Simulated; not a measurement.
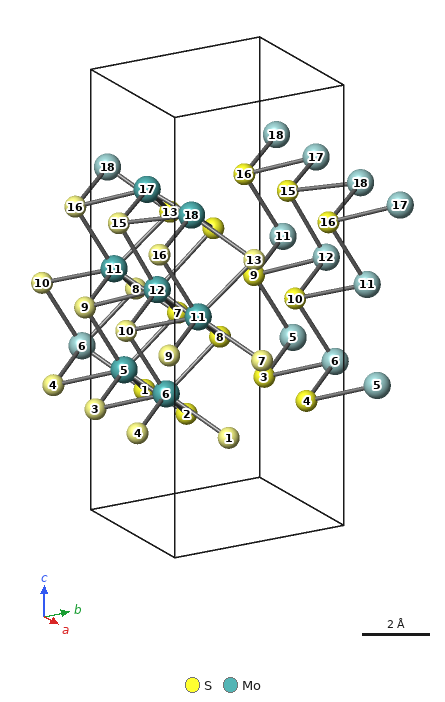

Figure 1. The structure as given in the input (ball-and-stick view of the cell of the calculation, with the vacuum cut short, seen slightly off an axis; neighbours outside the cell are drawn fainter; atoms are numbered from 1 in the order of the input). An atom can appear more than once, as a periodic image. Near neighbours in the periodic cell (some may lie outside the picture): S has 2 Mo at 2.36 Å; Mo has 6 S at 2.36 to 2.51 Å; S has 3 Mo at 2.35 to 2.51 Å; Mo has 4 S at 2.35 to 2.40 Å.

MoS₂: single-point calculation (part 1 of 2)

- system: MoS₂ (slab, 18 atoms in the cell)
- method: DFT PBE, scalar-relativistic, plane waves, PAW, spin-polarised

The structure derives from an entry of the Crystallography Open Database. It belongs to a series of runs on one base structure; here: the slab alone at its places under the adsorbate. Figures and captions count atoms from 1; the log counts them from 0 in places.

**Input**
```yaml
crystal:
  lattice:
    - [6.32600142, 0.0, 0.0]
    - [-1.58150036, 6.19103261, 0.0]
    - [0.0, 0.0, 26.2031912205]
  atoms:
    - { symbol: S, position: [0.07086688, 0.28346753, 0.3243879697], spin: -0.15 }
    - { symbol: S, position: [0.57086688, 0.28346753, 0.3243879697], spin: -0.14 }
    - { symbol: S, position: [0.45090917, 0.80363669, 0.3412930781], spin: -0.17 }
    - { symbol: S, position: [0.95090917, 0.80363669, 0.3412930781], spin: -0.16 }
    - { symbol: Mo, position: [0.2663137, 0.06525479, 0.3673073128] }
    - { symbol: Mo, position: [0.7663137, 0.06525479, 0.3673073128] }
    - { symbol: S, position: [0.33718058, 0.34872232, 0.4277831567] }
    - { symbol: S, position: [0.83718058, 0.34872232, 0.4277831567] }
    - { symbol: S, position: [0.2198577455, 0.8574940537, 0.4460300275] }
    - { symbol: S, position: [0.7084990519, 0.8574353643, 0.4460797489] }
    - { symbol: Mo, position: [0.0307421673, 0.1231173157, 0.4707707532] }
    - { symbol: Mo, position: [0.5321821748, 0.1291890047, 0.4743532526] }
    - { symbol: S, position: [0.1044216299, 0.4182180603, 0.5308277748] }
    - { symbol: S, position: [0.6062490796, 0.4238104225, 0.5395669056] }
    - { symbol: S, position: [0.4811110525, 0.9271074605, 0.5573244387] }
    - { symbol: S, position: [0.9805746483, 0.9188937274, 0.5488602549] }
    - { symbol: Mo, position: [0.2825280969, 0.1934795932, 0.5758100249] }
    - { symbol: Mo, position: [0.8138474453, 0.1920168345, 0.5756855079] }
basis:
  ecutwfc: 420.0
  fft_grid_basis: typed
kpoints:
  mp_grid: { grid: [4, 4, 1] }
hamiltonian:
  xc: pbe
  pseudopotentials: { kind: paw }
scf:
  occupations: { method: gaussian, width: 0.05 }
output:
  forces: true
  eigenvalues: true
  populations: true
  write_density: true
  volumetric_format: npy
efield:
  axis: 3
  dipole_correction: true
  ramp_width: 0.04
magnetization:
  spin_polarized: true
```

Launch command:
```bash
dft run input.yaml --threads 4 --pin off --max-ram 8847MiB --backend cpu --events-out ev --progress --plain --runs-dir out
```

**Log**
```
Engine: dft, x86_64-unknown-linux-gnu
Pseudopotentials: kind: paw
Pseudopotential: S, paw, valence charge 6, recommended cutoff 420 eV (normal), S.paw
Pseudopotential: Mo, paw, valence charge 14, recommended cutoff 420 eV (normal), Mo.paw
Functional definition: PBE
  parameter kappa = 0.804
  parameter beta = 0.06672455060314922
  exchange = pbe_x(kappa = kappa, mu = beta*pi^2/3)
  correlation = pbe_c(beta = beta)
Crystal: 18 atoms, lattice volume = 1026.234 Å³
Basis set: ecut = 420 eV, 20047 PW (Γ), exchange–correlation on 90×90×360 points (8 copies of the dense FFT grid, shifted against one another)
Bands: 97, of which v1, the nominal top of the filled ones, is band 78 counted from 1 (77 counted from 0)
Symmetry: 1 space group operations
k-points: 10 of 16 (time reversal used)
Non-local potential: S, projectors of the file, l = 0: 2, l = 1: 2, l = 2: 2
Non-local potential: Mo, projectors of the file, l = 0: 3, l = 1: 2, l = 2: 2, l = 3: 1
PAW form: soft (Blöchl's): semilocal exchange-correlation on the pseudo side does not see the compensation charge
PAW one-centre angular grid: S, 110 points (default); XC on 64 Gauss nodes
PAW one-centre angular grid: Mo, 590 points (default); XC on 64 Gauss nodes
Initial density: superposition of atomic densities (neutral atoms: chi_scale 0, normalization atom)
Starting moments: Σ|m| = 0.62 μB on 4 of 18 sites
Initial wavefunctions: pseudopotential atomic-orbital guess
Functional: x = pbe(κ = 0.804, μ = 0.2195149727645171), c = pbe(β = 0.06672455060314922)
SCF iter   1: F=—  HF=-40573.383799 eV  |F-HF|=—  |Δ(HF+E_count)|=         —  Δρ=2.50e-2 (↑2.50e-2 ↓2.45e-2)  dr2=6.80e1  dr2_m=1.51e-2  M=-0.003 μB ∫|m|=0.056 μB  β_m=0.30  ethr=3.10e-3  p=0.000 e·Å  D=2.04e-7 V/Å  ΔV_dip=-0.00 eV  dr2_dipole=1.08e1  V_vac-E_F(+/−)=5.16/5.16 eV  ⟨swp⟩=8.9  Hψ=9502  notcnv=0
Mixer restart at iter 1: flushing history
efield: sawtooth ramp at fractional position 0.9301 (placed from the atoms, in the widest stretch of the axis that holds none; the zero of the levels goes with the place), width 0.0400; the density the first Hamiltonian is built on has a dipole p = 0.000 e·Å; the dipole correction subtracts the counter field D = 2.04e-7 V/Å, which shifts the + side's vacuum level by -0.00 eV against the − side's; the planar-averaged density in the ramp window peaks in size at 1.3e-6 e/Å³
preconditioner: auto → Resta (q_TF=auto, 1.993 Å⁻¹)  ε∞=3.3  [insulator: Δε(μ)=0.058 eV  Ē_g=8.027 eV  σ=0.050 eV  W_gap=0.54  n_scr=120 (ndim 8)  ℏωp=12.0 eV  f_vac=0.617  D(μ)=3.71/eV (n_scr^D=6)  ε∞_Penn≈3.3  vacuum switching on, ρ_ref=4.7e-3 e/Å³]
spin=Collinear: Resta preconditioning applied to the charge; magnetization (m = ρ↑ − ρ↓) channel mixes plain (no charge-response kernel on spin).
SCF iter   2: F=—  HF=-40580.601280 eV  |F-HF|=—  |Δ(HF+E_count)|=    7.22e0  Δρ=3.03e-2 (↑3.02e-2 ↓3.03e-2)  dr2=5.04e2  dr2_m=2.38e-3  M=-0.327 μB ∫|m|=0.339 μB  β_m=0.14  ethr=3.10e-3  p=1.114 e·Å  D=1.96e-1 V/Å  ΔV_dip=-5.15 eV  dr2_dipole=1.59e2  V_vac-E_F(+/−)=3.28/8.43 eV  ⟨swp⟩=4.0  Hψ=4406  notcnv=0  defer=254  recentre
preconditioner: auto → LDOS  [metal: Δε(μ)=0.004 eV  Ē_g=7.209 eV  σ=0.050 eV  W_gap=0.05  n_scr=120 (ndim 8)  ℏωp=12.0 eV  f_vac=0.617  D(μ)=26.15/eV (n_scr^D=168)]
spin=Collinear: LDOS preconditioning applied to the charge; magnetization (m = ρ↑ − ρ↓) channel mixes plain (no charge-response kernel on spin).
density mixer auto → msr1: a metal under ldos (density of states about μ 1.25 of a free-electron gas's, 120 screened modes)
SCF iter   3: F=—  HF=-40570.285217 eV  |F-HF|=—  |Δ(HF+E_count)|=    1.03e1  Δρ=1.77e-2 (↑1.77e-2 ↓1.76e-2)  dr2=2.22e1  dr2_m=4.61e-3  M=-0.193 μB ∫|m|=0.261 μB  β_m=0.18  ethr=3.10e-3  p=0.231 e·Å  D=4.07e-2 V/Å  ΔV_dip=-1.07 eV  dr2_dipole=6.06e-1  V_vac-E_F(+/−)=4.70/5.76 eV  ⟨swp⟩=3.8  Hψ=3843  notcnv=0  defer=258
SCF iter   4: F=—  HF=-40569.038210 eV  |F-HF|=—  |Δ(HF+E_count)|=    1.25e0  Δρ=1.08e-2 (↑1.07e-2 ↓1.08e-2)  dr2=8.07e0  dr2_m=1.06e-2  M=-0.609 μB ∫|m|=0.771 μB  β_m=0.39  ethr=3.10e-3  p=0.414 e·Å  D=7.30e-2 V/Å  ΔV_dip=-1.91 eV  dr2_dipole=2.13e-1  V_vac-E_F(+/−)=4.31/6.22 eV  ⟨swp⟩=3.2  Hψ=3414  notcnv=0  defer=263
SCF iter   5: F=—  HF=-40568.027738 eV  |F-HF|=—  |Δ(HF+E_count)|=    1.01e0  Δρ=4.99e-3 (↑4.99e-3 ↓4.44e-3)  dr2=4.10e0  dr2_m=5.95e-3  M=-0.996 μB ∫|m|=1.215 μB  β_m=0.58  ethr=3.10e-3  p=0.564 e·Å  D=9.95e-2 V/Å  ΔV_dip=-2.61 eV  dr2_dipole=1.31e0  V_vac-E_F(+/−)=3.79/6.40 eV  ⟨swp⟩=3.4  Hψ=3309  notcnv=0  defer=263
SCF iter   6: F=—  HF=-40567.936678 eV  |F-HF|=—  |Δ(HF+E_count)|=   9.11e-2  Δρ=2.15e-3 (↑2.15e-3 ↓2.00e-3)  dr2=5.07e-1  dr2_m=8.91e-3  M=-0.294 μB ∫|m|=0.728 μB  β_m=0.57  ethr=2.63e-3  p=0.421 e·Å  D=7.42e-2 V/Å  ΔV_dip=-1.94 eV  dr2_dipole=1.35e-1  V_vac-E_F(+/−)=4.02/5.96 eV  ⟨swp⟩=2.4  Hψ=2379  notcnv=0  defer=247
SCF iter   7: F=—  HF=-40567.910479 eV  |F-HF|=—  |Δ(HF+E_count)|=   2.62e-2  Δρ=9.07e-4 (↑8.44e-4 ↓9.07e-4)  dr2=1.12e-1  dr2_m=1.71e-3  M=-0.307 μB ∫|m|=0.779 μB  β_m=0.60  ethr=3.25e-4  p=0.449 e·Å  D=7.92e-2 V/Å  ΔV_dip=-2.07 eV  dr2_dipole=2.92e-2  V_vac-E_F(+/−)=3.93/6.01 eV  ⟨swp⟩=2.1  Hψ=2261  notcnv=0  defer=248
SCF iter   8: F=—  HF=-40567.905781 eV  |F-HF|=—  |Δ(HF+E_count)|=   4.70e-3  Δρ=3.53e-4 (↑3.53e-4 ↓2.78e-4)  dr2=1.72e-3  dr2_m=6.49e-4  M=-0.293 μB ∫|m|=0.887 μB  β_m=0.66  ethr=7.18e-5  p=0.464 e·Å  D=8.18e-2 V/Å  ΔV_dip=-2.14 eV  dr2_dipole=5.73e-5  V_vac-E_F(+/−)=3.90/6.04 eV  ⟨swp⟩=1.9  Hψ=2786  notcnv=0  defer=248
SCF iter   9: F=—  HF=-40567.908521 eV  |F-HF|=—  |Δ(HF+E_count)|=   2.74e-3  Δρ=3.69e-4 (↑3.66e-4 ↓3.69e-4)  dr2=4.93e-4  dr2_m=1.22e-3  M=-0.178 μB ∫|m|=0.994 μB  β_m=0.83  ethr=1.10e-6  p=0.465 e·Å  D=8.20e-2 V/Å  ΔV_dip=-2.15 eV  dr2_dipole=8.86e-5  V_vac-E_F(+/−)=3.89/6.04 eV  ⟨swp⟩=2.6  Hψ=3542  notcnv=0  defer=248
SCF iter  10: F=—  HF=-40567.912336 eV  |F-HF|=—  |Δ(HF+E_count)|=   3.82e-3  Δρ=4.49e-4 (↑4.44e-4 ↓4.49e-4)  dr2=3.78e-4  dr2_m=1.84e-3  M=-0.060 μB ∫|m|=1.147 μB  β_m=0.92  ethr=3.16e-7  p=0.466 e·Å  D=8.21e-2 V/Å  ΔV_dip=-2.15 eV  dr2_dipole=9.50e-9  V_vac-E_F(+/−)=3.89/6.04 eV  ⟨swp⟩=2.9  Hψ=3599  notcnv=0  defer=248
SCF iter  11: F=-40567.903780 eV  HF=-40567.921245 eV  |F-HF|=1.75e-2  |Δ(HF+E_count)|=   8.91e-3  Δρ=5.62e-4 (↑5.62e-4 ↓3.16e-4)  dr2=1.58e-2  dr2_m=1.35e-3  M=0.040 μB ∫|m|=1.413 μB  β_m=0.85  ethr=2.42e-7  p=0.469 e·Å  D=8.28e-2 V/Å  ΔV_dip=-2.17 eV  dr2_dipole=4.54e-3  V_vac-E_F(+/−)=3.88/6.05 eV  ⟨swp⟩=3.5  Hψ=4444  notcnv=0  defer=248  recentre
SCF iter  12: F=-40567.918203 eV  HF=-40567.919016 eV  |F-HF|=8.13e-4  |Δ(HF+E_count)|=   2.23e-3  Δρ=4.55e-4 (↑4.55e-4 ↓3.45e-4)  dr2=2.36e-3  dr2_m=1.45e-3  M=0.026 μB ∫|m|=1.342 μB  β_m=0.54  ethr=2.42e-7  p=0.467 e·Å  D=8.23e-2 V/Å  ΔV_dip=-2.16 eV  dr2_dipole=7.81e-4  V_vac-E_F(+/−)=3.89/6.04 eV  ⟨swp⟩=2.7  Hψ=3533  notcnv=0  defer=248
SCF iter  13: F=-40567.923058 eV  HF=-40567.923363 eV  |F-HF|=3.05e-4  |Δ(HF+E_count)|=   4.35e-3  Δρ=2.97e-4 (↑2.97e-4 ↓2.58e-4)  dr2=1.16e-3  dr2_m=6.48e-4  M=0.088 μB ∫|m|=1.497 μB  β_m=0.80  ethr=2.42e-7  p=0.460 e·Å  D=8.12e-2 V/Å  ΔV_dip=-2.13 eV  dr2_dipole=1.89e-4  V_vac-E_F(+/−)=3.91/6.03 eV  ⟨swp⟩=3.0  Hψ=3779  notcnv=0  defer=248
SCF iter  14: F=-40567.914310 eV  HF=-40567.926896 eV  |F-HF|=1.26e-2  |Δ(HF+E_count)|=   3.53e-3  Δρ=4.84e-4 (↑2.49e-4 ↓4.84e-4)  dr2=1.19e-2  dr2_m=8.93e-4  M=0.315 μB ∫|m|=1.809 μB  β_m=0.80  ethr=2.42e-7  p=0.452 e·Å  D=7.96e-2 V/Å  ΔV_dip=-2.09 eV  dr2_dipole=2.84e-3  V_vac-E_F(+/−)=3.93/6.02 eV  ⟨swp⟩=4.0  Hψ=4731  notcnv=0  defer=247  recentre
SCF iter  15: F=-40567.918867 eV  HF=-40567.927114 eV  |F-HF|=8.25e-3  |Δ(HF+E_count)|=   2.19e-4  Δρ=3.80e-4 (↑1.90e-4 ↓3.80e-4)  dr2=7.78e-3  dr2_m=5.55e-4  M=0.326 μB ∫|m|=1.818 μB  β_m=0.80  ethr=2.42e-7  p=0.452 e·Å  D=7.98e-2 V/Å  ΔV_dip=-2.09 eV  dr2_dipole=1.92e-3  V_vac-E_F(+/−)=3.93/6.02 eV  ⟨swp⟩=2.4  Hψ=3550  notcnv=0  defer=237  recentre
SCF iter  16: F=-40567.925128 eV  HF=-40567.927051 eV  |F-HF|=1.92e-3  |Δ(HF+E_count)|=   6.29e-5  Δρ=2.45e-4 (↑1.65e-4 ↓2.45e-4)  dr2=2.31e-3  dr2_m=2.44e-4  M=0.272 μB ∫|m|=1.739 μB  β_m=0.74  ethr=2.42e-7  p=0.455 e·Å  D=8.03e-2 V/Å  ΔV_dip=-2.10 eV  dr2_dipole=2.06e-4  V_vac-E_F(+/−)=3.93/6.03 eV  ⟨swp⟩=3.0  Hψ=3592  notcnv=0  defer=237
SCF iter  17: F=-40567.926359 eV  HF=-40567.928097 eV  |F-HF|=1.74e-3  |Δ(HF+E_count)|=   1.05e-3  Δρ=2.09e-4 (↑1.04e-4 ↓2.09e-4)  dr2=1.79e-3  dr2_m=1.51e-4  M=0.382 μB ∫|m|=1.874 μB  β_m=0.61  ethr=2.42e-7  p=0.453 e·Å  D=7.98e-2 V/Å  ΔV_dip=-2.09 eV  dr2_dipole=3.28e-4  V_vac-E_F(+/−)=3.94/6.03 eV  ⟨swp⟩=3.0  Hψ=3662  notcnv=0  defer=237
SCF iter  18: F=-40567.928336 eV  HF=-40567.928542 eV  |F-HF|=2.06e-4  |Δ(HF+E_count)|=         —  Δρ=1.14e-4 (↑8.30e-5 ↓1.14e-4)  dr2=2.54e-4  dr2_m=7.28e-5  M=0.464 μB ∫|m|=1.985 μB  β_m=0.61  ethr=2.42e-7  p=0.451 e·Å  D=7.95e-2 V/Å  ΔV_dip=-2.08 eV  dr2_dipole=5.71e-5  V_vac-E_F(+/−)=3.95/6.03 eV  ⟨swp⟩=3.0  Hψ=3630  notcnv=0  defer=238
SCF iter  19: F=—  HF=-40567.928647 eV  |F-HF|=—  |Δ(HF+E_count)|=   1.05e-4  Δρ=7.23e-5 (↑7.23e-5 ↓6.02e-5)  dr2=5.06e-5  dr2_m=3.21e-5  M=0.509 μB ∫|m|=2.039 μB  β_m=0.81  ethr=1.63e-7  p=0.450 e·Å  D=7.94e-2 V/Å  ΔV_dip=-2.08 eV  dr2_dipole=2.97e-6  V_vac-E_F(+/−)=3.95/6.03 eV  ⟨swp⟩=2.8  Hψ=3537  notcnv=0  defer=235
SCF iter  20: F=—  HF=-40567.928664 eV  |F-HF|=—  |Δ(HF+E_count)|=   1.65e-5  Δρ=4.97e-5 (↑4.97e-5 ↓4.81e-5)  dr2=5.15e-5  dr2_m=1.66e-5  M=0.483 μB ∫|m|=2.005 μB  β_m=0.75  ethr=3.24e-8  p=0.451 e·Å  D=7.96e-2 V/Å  ΔV_dip=-2.09 eV  dr2_dipole=3.87e-6  V_vac-E_F(+/−)=3.95/6.03 eV  ⟨swp⟩=3.0  Hψ=4218  notcnv=0  defer=235
SCF iter  21: F=—  HF=-40567.928708 eV  |F-HF|=—  |Δ(HF+E_count)|=   4.40e-5  Δρ=2.63e-5 (↑2.63e-5 ↓1.61e-5)  dr2=3.15e-5  dr2_m=3.32e-6  M=0.505 μB ∫|m|=2.036 μB  β_m=0.80  ethr=3.24e-8  p=0.451 e·Å  D=7.95e-2 V/Å  ΔV_dip=-2.08 eV  dr2_dipole=9.25e-6  V_vac-E_F(+/−)=3.95/6.03 eV  ⟨swp⟩=2.8  Hψ=3533  notcnv=0  defer=235
SCF iter  22: F=—  HF=-40567.928717 eV  |F-HF|=—  |Δ(HF+E_count)|=   8.90e-6  Δρ=1.18e-5 (↑1.18e-5 ↓9.87e-6)  dr2=1.02e-5  dr2_m=7.62e-7  M=0.519 μB ∫|m|=2.056 μB  β_m=0.90  ethr=2.02e-8  p=0.450 e·Å  D=7.94e-2 V/Å  ΔV_dip=-2.08 eV  dr2_dipole=2.46e-6  V_vac-E_F(+/−)=3.95/6.03 eV  ⟨swp⟩=2.4  Hψ=3368  notcnv=0  defer=235
SCF iter  23: F=—  HF=-40567.928718 eV  |F-HF|=—  |Δ(HF+E_count)|=   1.16e-6  Δρ=9.34e-6 (↑9.34e-6 ↓7.73e-6)  dr2=1.65e-6  dr2_m=5.36e-7  M=0.522 μB ∫|m|=2.059 μB  β_m=0.95  ethr=6.52e-9  p=0.450 e·Å  D=7.94e-2 V/Å  ΔV_dip=-2.08 eV  dr2_dipole=1.60e-9  V_vac-E_F(+/−)=3.95/6.03 eV  ⟨swp⟩=2.0  Hψ=2756  notcnv=0  defer=235
SCF iter  24: F=—  HF=-40567.928719 eV  |F-HF|=—  |Δ(HF+E_count)|=   1.34e-6  Δρ=4.86e-6 (↑4.63e-6 ↓4.86e-6)  dr2=1.36e-6  dr2_m=1.04e-7  M=0.520 μB ∫|m|=2.055 μB  β_m=0.86  ethr=1.06e-9  p=0.450 e·Å  D=7.94e-2 V/Å  ΔV_dip=-2.08 eV  dr2_dipole=2.36e-7  V_vac-E_F(+/−)=3.95/6.03 eV  ⟨swp⟩=3.0  Hψ=3615  notcnv=0  defer=235
SCF iter  25: F=—  HF=-40567.928719 eV  |F-HF|=—  |Δ(HF+E_count)|=   1.31e-7  Δρ=3.09e-6 (↑2.06e-6 ↓3.09e-6)  dr2=1.62e-7  dr2_m=4.68e-8  M=0.520 μB ∫|m|=2.055 μB  β_m=0.93  ethr=8.71e-10  p=0.450 e·Å  D=7.94e-2 V/Å  ΔV_dip=-2.08 eV  dr2_dipole=4.38e-9  V_vac-E_F(+/−)=3.95/6.03 eV  ⟨swp⟩=2.0  Hψ=2793  notcnv=0  defer=235
SCF iter  26: F=—  HF=-40567.928719 eV  |F-HF|=—  |Δ(HF+E_count)|=   1.70e-7  Δρ=1.43e-6 (↑1.25e-6 ↓1.43e-6)  dr2=1.18e-7  dr2_m=7.75e-9  M=0.520 μB ∫|m|=2.055 μB  β_m=0.82  ethr=1.04e-10  p=0.450 e·Å  D=7.94e-2 V/Å  ΔV_dip=-2.08 eV  dr2_dipole=1.42e-8  V_vac-E_F(+/−)=3.95/6.03 eV  ⟨swp⟩=3.0  Hψ=3832  notcnv=0  defer=235
SCF iter  27: F=—  HF=-40567.928719 eV  |F-HF|=—  |Δ(HF+E_count)|=   3.67e-8  Δρ=6.82e-7 (↑6.82e-7 ↓6.02e-7)  dr2=1.18e-8  dr2_m=2.85e-9  M=0.520 μB ∫|m|=2.055 μB  β_m=0.84  ethr=7.56e-11  p=0.450 e·Å  D=7.94e-2 V/Å  ΔV_dip=-2.08 eV  dr2_dipole=1.40e-10  V_vac-E_F(+/−)=3.95/6.03 eV  ⟨swp⟩=2.1  Hψ=3333  notcnv=0  defer=235
SCF iter  28: F=—  HF=-40567.928719 eV  |F-HF|=—  |Δ(HF+E_count)|=   1.40e-8  Δρ=2.87e-7 (↑2.87e-7 ↓2.61e-7)  dr2=3.51e-9  dr2_m=4.74e-10  M=0.520 μB ∫|m|=2.055 μB  β_m=0.89  ethr=7.57e-12  p=0.450 e·Å  D=7.94e-2 V/Å  ΔV_dip=-2.08 eV  dr2_dipole=8.06e-10  V_vac-E_F(+/−)=3.95/6.03 eV  ⟨swp⟩=12.6  Hψ=10301  notcnv=0
SCF iter  29: F=-40567.928719 eV  HF=-40567.928719 eV  |F-HF|=3.64e-10  |Δ(HF+E_count)|=   2.92e-9  Δρ=1.90e-7 (↑1.86e-7 ↓1.90e-7)  dr2=2.49e-9  dr2_m=1.25e-10  M=0.520 μB ∫|m|=2.056 μB  ethr=2.25e-12  p=0.450 e·Å  D=7.94e-2 V/Å  ΔV_dip=-2.08 eV  dr2_dipole=1.24e-13  V_vac-E_F(+/−)=3.95/6.03 eV  ⟨swp⟩=3.2  Hψ=4459  notcnv=0
SCF 1 converged in 29 iterations: F = -40567.928719 eV  dr2 = 2.49e-9
  greatest PAW one-centre occupation: 0.998 electrons in one spin orbital (limit 2), on the Mo atom at site 17 (counted from 0), in its partial waves of l = 0
```

Cost: the PBE single point behind this (18 atoms in its input) needed 2.8 min on 4 threads of AMD EPYC 7R43 (Zen 3), with a peak memory of 3 GiB. The host was shared with other jobs. The program was a development build.
